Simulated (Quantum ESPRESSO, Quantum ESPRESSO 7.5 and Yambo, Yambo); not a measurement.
# WS2 (2H monolayer): G0W0 with Yambo, start to end

Wanted: ground state, empty states, screening and self-energy for WS2 (2H monolayer).

Main program and level: Quantum ESPRESSO 7.5 and Yambo 5.3.0; PBE and many-body steps on it, plane waves.

**The experiments to reproduce.**

- Gap 2.72 eV: quasiparticle gap from STS in WS2 area away from isolated Mo atoms; STS; 87 K; monolayer on graphite (“Microscopic basis for the band engineering of Mo1−xWxS2-based heterojunction”, 2015, pmc:4595798).

- Gap 2.14 eV: transport (quasiparticle) gap of monolayer from electron and hole threshold voltage difference; ionic liquid gated FET transport; 240 K; monolayer (exfoliated monolayer on SiO2/Si covered by DEME-TFSI ionic liquid) (“Mono- and Bilayer WS2 Light-Emitting Transistors”, 2014, arxiv:1403.7551).

- Gap 2.73 eV: single-particle (quasiparticle) direct gap at K; two-photon photoluminescence excitation; monolayer (mechanically exfoliated monolayer) (“Exciton Binding Energy of Monolayer WS2”, 2014, arxiv:1403.5108).

- Gap 2.0601 ± 0.0006 eV: optical gap, A:1s exciton energy; sum frequency generation spectroscopy; monolayer (exfoliated monolayer encapsulated in hBN on SiO2/Si, low temperature) (“3D hydrogen-like screening effect on excitons in hBN-encapsulated monolayer transition metal dichalcogenides”, 2024, pmc:11549476).

- Gap 1.98 eV: optical gap, PL peak position (A exciton); photoluminescence, 532 nm excitation; 300 K; monolayer on SiO2/Si (“High-Mobility and High-Optical Quality Atomically Thin WS2”, 2017, arxiv:1707.07523).

This is a selection; 30 further reports are not listed.

Report form: the programs' logs are mostly left out.

### 1. The starting structure

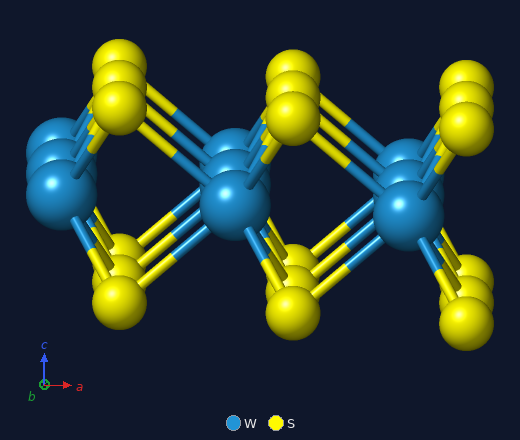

Start, viewed nearly edge on; tungsten blue, sulfur yellow. 3×3×1 cells are drawn.

The cell holds 3 atoms: 1 W and 2 S. Its edges and angles: a = 3.601 Å, b = 3.601 Å, c = 16.000 Å, α = 90.0°, β = 90.0°, γ = 120.0°. It derives from  ([{'formula': 'WS2', 'spacegroup': 194, 'source': 'prototype of the bulk crystal'}]). Vacuum lies along c.

The start is a generated structure, not a measured one. Spin-orbit coupling is left out unless a step names it.

### 2. Relaxation

This step: Quantum ESPRESSO 7.5; DFT, PBE, plane waves, norm-conserving pseudopotentials.

A relaxation at this level of theory: leftover forces would pass straight into the levels.

File pw.in:

```
&control
  calculation = 'vc-relax'
  prefix = 'x'
  outdir = 'o'
  pseudo_dir = 'pseudo'
  forc_conv_thr = 4e-4
  nstep = 60
/
&system
  ibrav = 0
  nat = 3
  ntyp = 2
  ecutwfc = 85.1
  nbnd = 18
  force_symmorphic = .true.
  occupations = 'smearing'
  smearing = 'fd'
  degauss = 0.002
/
&electrons
  conv_thr = 1e-9
  electron_maxstep = 80
  mixing_beta = 0.5
/
&ions
/
&cell
  press_conv_thr = 0.3
  cell_dofree = '2Dxy'
/
ATOMIC_SPECIES
  W 183.84 W.upf
  S 32.06 S.upf
CELL_PARAMETERS angstrom
  3.6013567800 -0.0000000000 0.0000000000
  -1.8006783900 3.1188664596 0.0000000000
  0.0000000000 0.0000000000 16.0000000000
ATOMIC_POSITIONS crystal
  W 0.3333333333 0.6666666667 0.5000000000
  S 0.6666666667 0.3333333333 0.6098839175
  S 0.6666666667 0.3333333333 0.3901160825
K_POINTS automatic
  9 9 1 0 0 0
```

Started as:

```
OMP_NUM_THREADS=1 mpirun -n 8 pw.x -nk 8 -in pw.in > pw.out
```

It took 96 s on 8 MPI ranks of Arm Neoverse V2, shared host; peak memory 1.2 GiB.

Relaxation path:

```tsv
step	energy less that of the first step (eV)	largest force (eV/Å)	volume (Å³)
1	0.0000	3.5511	179.71
2	-0.8831	2.8913	173.32
3	-1.6989	1.8206	165.70
4	-2.3098	0.3006	154.60
5	-2.3848	1.0217	149.39
6	-2.4465	0.8997	146.09
7	-2.5064	0.4120	142.50
8	-2.5185	0.0276	140.65
9	-2.5185	0.0014	140.73
10	-2.5179	0.0019	140.73
```

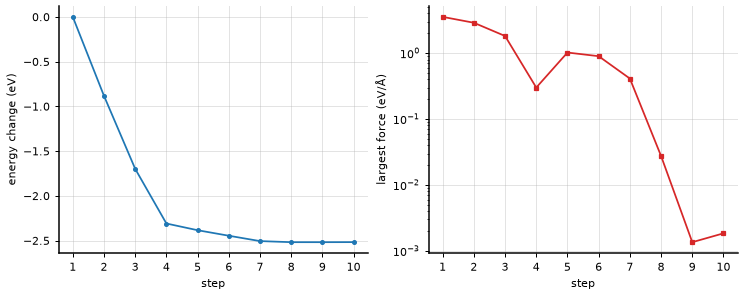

Energy and largest force along the relaxation.

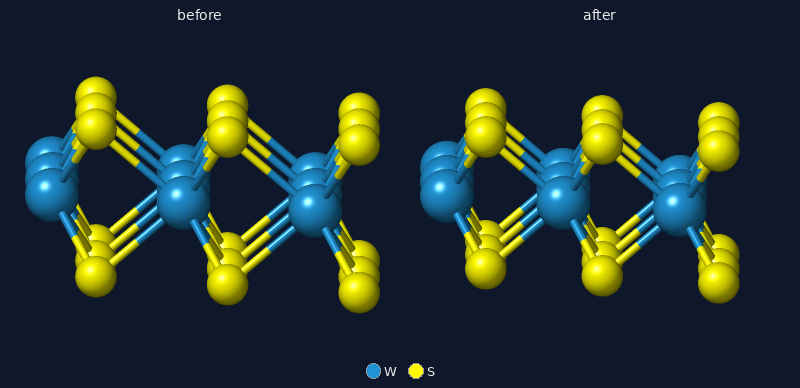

The structure before and after the relaxation, drawn at the same scale.

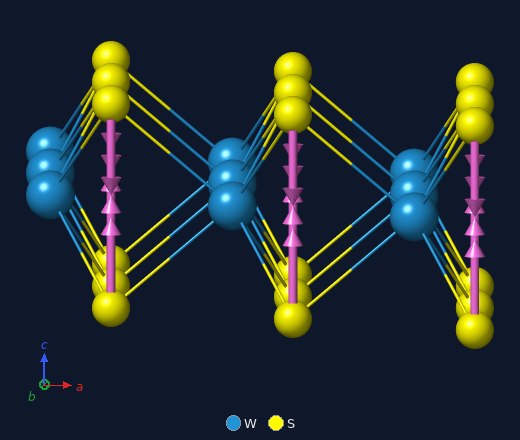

Displacements in the relaxation, exaggerated, measured against the changing cell; the longest in the cell stands for 0.19 Å. 3×3×1 cells are drawn.

```tsv
cell as run	before	after	change
a (Å)	3.601	3.187	-11.5 %
b (Å)	3.601	3.187	-11.5 %
```

The atoms that moved most (Å, along periodic axes as changes of fractional coordinates times the final cell, across vacuum about the mean position):

```tsv
atom	dx	dy	dz	length
S3	0.000	0.000	0.187	0.187
S2	0.000	0.000	-0.187	0.187
```

The relaxed structure:

```
W S
1.0
     3.18693    0.00000    0.00000
    -1.59347    2.75996    0.00000
     0.00000    0.00000   16.00000
W S
1 2
Direct
  0.33333 0.66667 0.50000
  0.66667 0.33333 0.59821
  0.66667 0.33333 0.40179
```

### 3. Ground state

The ground-state density comes first.

File pw.in:

```
&control
  calculation = 'scf'
  prefix = 'x'
  outdir = 'o'
  pseudo_dir = 'pseudo'
  tprnfor = .true.
  tstress = .true.
/
&system
  ibrav = 0
  nat = 3
  ntyp = 2
  ecutwfc = 62.0
  nbnd = 18
  force_symmorphic = .true.
/
&electrons
  conv_thr = 1e-10
  electron_maxstep = 80
  mixing_beta = 0.5
/
ATOMIC_SPECIES
  W 183.84 W.upf
  S 32.06 S.upf
CELL_PARAMETERS angstrom
  3.1869316859 0.0000000000 0.0000000000
  -1.5934658430 2.7599638001 0.0000000000
  0.0000000000 0.0000000000 16.0000000000
ATOMIC_POSITIONS crystal
  W 0.3333333333 0.6666666667 0.5000000000
  S 0.6666666667 0.3333333333 0.5982131477
  S 0.6666666667 0.3333333333 0.4017868523
K_POINTS automatic
  12 12 1 0 0 0
```

Elapsed: 9.5 s, on 8 MPI ranks; peak memory 0.72 GiB; 75 s of CPU time.

Numbers from this step:

* total energy: -2667.1884 eV
* gap: 1.811 eV
* k of the valence top: 0.3333, 0.3333, 0
* k of the conduction bottom: 0.3333, 0.3333, 0
* least direct gap: 1.811 eV
* pressure: -0.01 GPa

The gap is direct, at (0.333, 0.333, 0.000).

### 4. Bands along the symmetry lines

The cheap functional maps the bands first; the places of the edges decide which points the dearer methods must see.

File pw.in:

```
&control
  calculation = 'bands'
  prefix = 'x'
  outdir = 'o'
  pseudo_dir = 'pseudo'
/
&system
  ibrav = 0
  nat = 3
  ntyp = 2
  ecutwfc = 62.0
  nbnd = 19
  force_symmorphic = .true.
/
&electrons
  conv_thr = 1e-9
  electron_maxstep = 80
  diago_full_acc = .true.
  diago_thr_init = 5e-6
/
ATOMIC_SPECIES
  W 183.84 W.upf
  S 32.06 S.upf
CELL_PARAMETERS angstrom
  3.1869316859 0.0000000000 0.0000000000
  -1.5934658430 2.7599638001 0.0000000000
  0.0000000000 0.0000000000 16.0000000000
ATOMIC_POSITIONS crystal
  W 0.3333333333 0.6666666667 0.5000000000
  S 0.6666666667 0.3333333333 0.5982131477
  S 0.6666666667 0.3333333333 0.4017868523
K_POINTS crystal
  25
  0.00000000 0.00000000 0.00000000 1
  0.06250000 0.00000000 0.00000000 1
  0.12500000 0.00000000 0.00000000 1
  0.18750000 0.00000000 0.00000000 1
  0.25000000 0.00000000 0.00000000 1
  0.31250000 0.00000000 0.00000000 1
  0.37500000 0.00000000 0.00000000 1
  0.43750000 0.00000000 0.00000000 1
  0.50000000 0.00000000 0.00000000 1
  0.47916667 0.04166667 0.00000000 1
  0.45833333 0.08333333 0.00000000 1
  0.43750000 0.12500000 0.00000000 1
  0.41666666 0.16666666 0.00000000 1
  0.39583333 0.20833333 0.00000000 1
  0.37500000 0.25000000 0.00000000 1
  0.35416666 0.29166666 0.00000000 1
  0.33333333 0.33333333 0.00000000 1
  0.29166666 0.29166666 0.00000000 1
  0.25000000 0.25000000 0.00000000 1
  0.20833333 0.20833333 0.00000000 1
  0.16666666 0.16666666 0.00000000 1
  0.12500000 0.12500000 0.00000000 1
  0.08333333 0.08333333 0.00000000 1
  0.04166667 0.04166667 0.00000000 1
  0.00000000 0.00000000 0.00000000 1
```

It took 3.6 s on 8 MPI ranks; peak memory 0.6 GiB; 28 s of CPU time.

Numbers from this step:

| Quantity | Value |
| --- | --- |
| gap | 1.811 eV |
| k of the valence top | 0.3333, 0.3333, 0 |
| k of the conduction bottom | 0.3333, 0.3333, 0 |
| least direct gap | 1.811 eV |

The gap is 1.811 eV, as in the run before at this level.

Electronic bands along the path, in eV, zero at the top of the highest filled band:

```tsv
point	band 10	band 11	band 12	band 13	band 14	band 15	band 16	band 17
Γ	-2.10	-1.62	-1.62	-0.04	2.87	2.87	3.02	3.02
M	-3.39	-2.12	-1.28	-0.92	2.84	3.28	4.03	4.69
K	-3.88	-3.23	-2.37	0.00	1.81	3.33	4.01	5.49
Γ	-2.10	-1.62	-1.62	-0.04	2.87	2.87	3.02	3.02
```

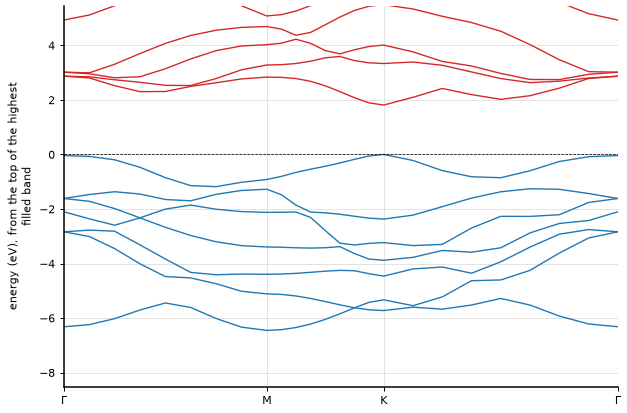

Electronic bands along the path; lines of filled and empty bands in two colours.

### 5. Empty states on the mesh, 6×6×1 mesh, 65 bands

The sums over transitions need many empty states on a uniform mesh; this step solves for them.

File pw.in:

```
&control
  calculation = 'nscf'
  prefix = 'x'
  outdir = 'o'
  pseudo_dir = 'pseudo'
/
&system
  ibrav = 0
  nat = 3
  ntyp = 2
  ecutwfc = 62.0
  nbnd = 65
  force_symmorphic = .true.
/
&electrons
  conv_thr = 1e-9
  electron_maxstep = 80
  diago_full_acc = .true.
  diago_thr_init = 5e-6
/
ATOMIC_SPECIES
  W 183.84 W.upf
  S 32.06 S.upf
CELL_PARAMETERS angstrom
  3.1869316859 0.0000000000 0.0000000000
  -1.5934658430 2.7599638001 0.0000000000
  0.0000000000 0.0000000000 16.0000000000
ATOMIC_POSITIONS crystal
  W 0.3333333333 0.6666666667 0.5000000000
  S 0.6666666667 0.3333333333 0.5982131477
  S 0.6666666667 0.3333333333 0.4017868523
K_POINTS automatic
  6 6 1 0 0 0
```

Started as:

```
OMP_NUM_THREADS=1 mpirun -n 8 pw.x -nk 4 -in pw.in > pw.out
```

Run time: 4.1 s. Hardware: 8 MPI ranks; peak memory 0.58 GiB; 32 s of CPU time.

This step gave:

```yaml
gap: 1.811 eV
k_of_the_valence_top: 0.3333, 0.3333, 0
k_of_the_conduction_bottom: 0.3333, 0.3333, 0
least_direct_gap: 1.811 eV
k_points_computed: 7
lowest_point_of_the_top_converged_band_above_the_valence_top: 27.35 eV
```

On this mesh the gap is 1.811 eV.

### 6. Conversion and set-up

This step: Yambo 5.3.0; conversion and set-up on PBE, plane waves, norm-conserving pseudopotentials.

The states are converted to the many-body program's format and the q mesh is built.

Started as:

```
(cd o/x.save; p2y > p2y.log; mv SAVE ../..); yambo > setup.log
```

Hardware: 1 MPI rank.

### 7. Screening and self-energy, 6×6×1 mesh, 65 bands, screening to 95.2 eV

G0W0 replaces the xc potential by the self-energy, built once from these orbitals. Only a window of levels is corrected, while the sums run over the empty bands that the input names.

This step: G0W0 on PBE, plane waves, norm-conserving pseudopotentials.

File gw1.in:

```
HF_and_locXC
gw0
dyson
ppa
em1d
rim_cut
rim_w
RandQpts= 3000000
RandGvec= 100 RL
CUTGeo= "slab z"
RandGvecW= 9 RL
EXXRLvcs= 62 Ry
VXCRLvcs= 248 Ry
Chimod= "HARTREE"
% BndsRnXp
 1 | 65 |
%
NGsBlkXp= 7 Ry
% LongDrXp
 1 | 1 | 0 |
%
% GbndRnge
 1 | 65 |
%
DysSolver= "n"
ExtendOut
PPAPntXp= 27.21138 eV
% QPkrange
 7 | 7 | 12 | 15 |
 1 | 1 | 12 | 15 |
%
```

Started as:

```
OMP_NUM_THREADS=2 mpirun -n 4 yambo -F gw1.in -J gw1 -C gw1 > gw1.log
```

Numbers from this step:

```
G0W0 gap on the points computed              : 2.852 eV
starting gap on the mesh                     : 1.811 eV
k of the valence top                         : 0.3333, 0.3333, 0
k of the conduction bottom                   : 0.3333, 0.3333, 0
least direct G0W0 gap on the computed points : 2.852 eV
Z at the valence top                         : 0.7549
Z at the conduction bottom                   : 0.7542
```

The gap on the mesh goes from 1.81 eV to 2.85 eV, a correction of +1.04 eV.

Limits: finite bands, cutoff and mesh; no spin-orbit coupling. v1 is the top filled band, c1 the lowest empty one. The levels before and after the correction (eV, zero at the valence-band top of each column):

```tsv
	conduction bottom	valence top
Kohn-Sham	1.81	0.00
G0W0	2.85	0.00
```

```tsv
	level	energy (eV)
Kohn-Sham	(0.333 0.333 0) v2	-2.370
Kohn-Sham	(0.333 0.333 0) v1	0.000
Kohn-Sham	(0.333 0.333 0) c1	1.811
Kohn-Sham	(0.333 0.333 0) c2	3.334
G0W0	(0.333 0.333 0) v2	-2.967
G0W0	(0.333 0.333 0) v1	0.000
G0W0	(0.333 0.333 0) c1	2.852
G0W0	(0.333 0.333 0) c2	4.288
```

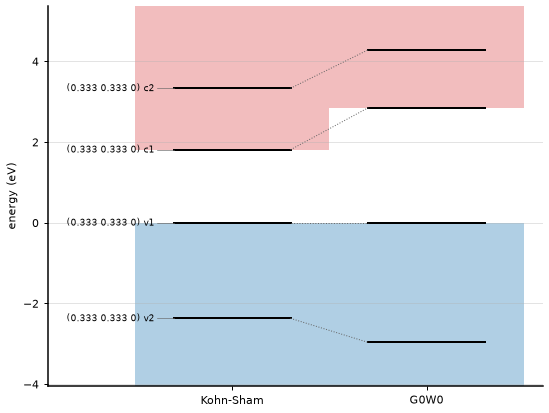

Levels before and after the correction. Shaded: valence and conduction bands.

### 8. Where the time went

Times are wall times on the hardware named with each run, good to a factor of about two.

```tsv
step	time	memory (GiB)
relaxation	96 s	1.2
ground state	9.5 s	0.72
bands along the symmetry lines	3.6 s	0.6
empty states on the mesh	4.1 s	0.58
```

### 9. Outcome

```
PBE gap              : 1.81 eV, direct
G0W0 gap on the mesh : 2.85 eV
GW settings          : 6×6×1 mesh, 65 bands, screening to 95.2 eV, Godby-Needs plasmon pole
known limits         : not at the basis limit; no spin-orbit coupling
```

**Reading.** G0W0 moves the gap on the mesh from 1.81 eV to 2.85 eV (+1.04 eV), with Z of 0.75 and 0.75 at the edges. Only 2 of the mesh's irreducible points were corrected, so a valley elsewhere could overtake. The dearest step here is «relaxation». Against experiment, by G0W0@PBE: the gap of 2.85 eV lies +0.13 eV from the measured 2.72 eV (electronic, 87 K, on graphite, 2015); the gap of 2.85 eV lies +0.71 eV from the measured 2.14 eV (transport, 240 K, 2014); the direct gap of 2.85 eV lies +0.12 eV from the measured 2.73 eV (electronic, 2014); the direct gap of 2.85 eV lies +0.79 eV from the measured 2.0601 ± 0.0006 eV (exciton, encapsulated, 2024); the direct gap of 2.85 eV lies +0.87 eV from the measured 1.98 eV (exciton, 300 K, on SiO2/Si, 2017). An exciton line or allowed optical edge lies below the quasiparticle gap by the binding energy; a forbidden edge can push the onset above it. The computed sheet is free-standing; a substrate or cover screens it further and lowers both gap and binding, while the exciton line moves little. The calculation has static nuclei and no excitons; a measured gap holds zero-point and thermal motion, which mostly lowers it. A miss this large is more than these effects usually give: the weak screening of a free sheet binds excitons tightly, and optical edges lie far under the quasiparticle gap. With atoms this heavy the missing spin-orbit coupling can matter too. Bands and cutoff are finite, so the gap is not at the basis limit. The miss can reach some tenths of an eV and take either sign; the mesh is an error of its own. In the G0W0 run levels were corrected at 2 k points alone, so a gap called «on the mesh» is the least over those, and an edge elsewhere would be missed.

[Paths, hosts, dates, memory and timing lines, banners, echoed tables and standing remarks are left out of the program output.]

[Logs are printed without paths, hosts, clocks, repeated set-up lines and the standing remarks that a program may print on its own settings, such as how far it seeks lower states.]

[Runs of the session that timed out or met a known fault of the program may be left out.]

[Hosts, paths, dates, database ids (printed as entryN), source tags and the programs' standing remarks are cut or masked in the printed files.]
